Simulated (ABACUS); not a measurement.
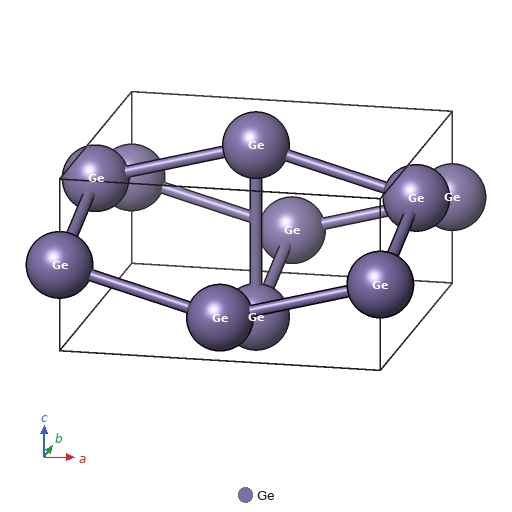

System: Ge, space group I4_1/amd (No. 141). The picture shows the conventional cell.

Input file:
```
INPUT_PARAMETERS
suffix              Ge
calculation         scf
basis_type          lcao
pseudo_dir          ./
orbital_dir         ./
symmetry            1
dft_functional      scan
ecutwfc             100
pseudo_rcut         10
nspin               1
nbands              18
ks_solver           genelpa
smearing_method     fd
smearing_sigma      0.00367493
scf_thr             1e-07
scf_nmax            100
mixing_type         broyden
mixing_beta         0.7
cal_force           1
cal_stress          1
mixing_tau          1
out_mul             1
```

Launched with:
```bash
OMP_NUM_THREADS=1 mpirun -np 4 abacus > log
```

How it was computed, with ABACUS 3.10.1: DFT in plane waves or numerical atomic orbitals with pseudopotentials, no spin polarisation; energies at scaled volumes of the given cell, shape and fractions fixed, counted from the fit's minimum, third-order Birch-Murnaghan fit. Level: SCAN.

k mesh 8×8×8; occupations Fermi–Dirac; smearing width 0.05 eV; potentials SG15 ONCV 1.2 PBE; wave cutoff 1361 eV; density cutoff 5442 eV; program settings basis DZP.

What does the calculation give for the energy and pressure against volume? The volume takes the values 17.41, 18.15, 18.89, 19.64 Å³/atom.

A third-order Birch–Murnaghan fit gives V0 = 18.31 Å³/atom, B0 = 103 GPa and B′ = 5.4. The energy is 15.85 meV/atom at volume 17.41 Å³/atom and 26.38 meV/atom at 19.64 Å³/atom; the lowest computed point is at volume 18.15 Å³/atom (0.46 meV/atom), and no other minimum shows. The pressure falls from 4.75 GPa at volume 17.41 Å³/atom to −5.20 GPa at 19.64 Å³/atom, and changes sign near 18.30 Å³/atom.

| volume (Å³/atom) | energy (meV/atom) | pressure (GPa) |
| --- | --- | --- |
| 17.41 | 15.85 | 4.75 |
| 18.15 | 0.46 | 0.66 |
| 18.89 | 5.52 | −2.70 |
| 19.64 | 26.38 | −5.20 |

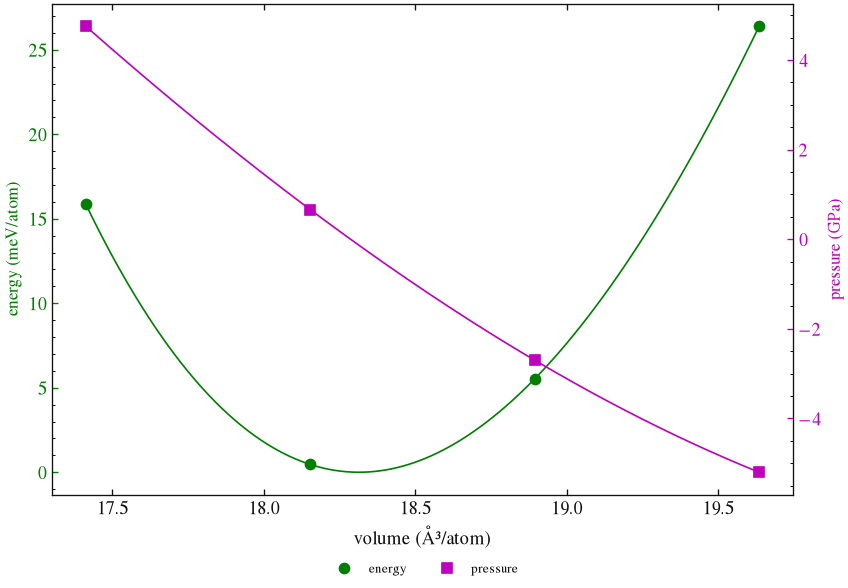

Note: home made orbitals; shape and atomic fractions are frozen while scaling, which makes layered, chain and framework solids too stiff.

Time and hardware: 5 timed runs behind this (SCAN equation of state; inputs of 2 atoms) took 13 to 55 s of wall time each (median 14 s), on 4 MPI ranks of Intel Xeon Platinum 8488C (Sapphire Rapids). The hosts were shared with other jobs.
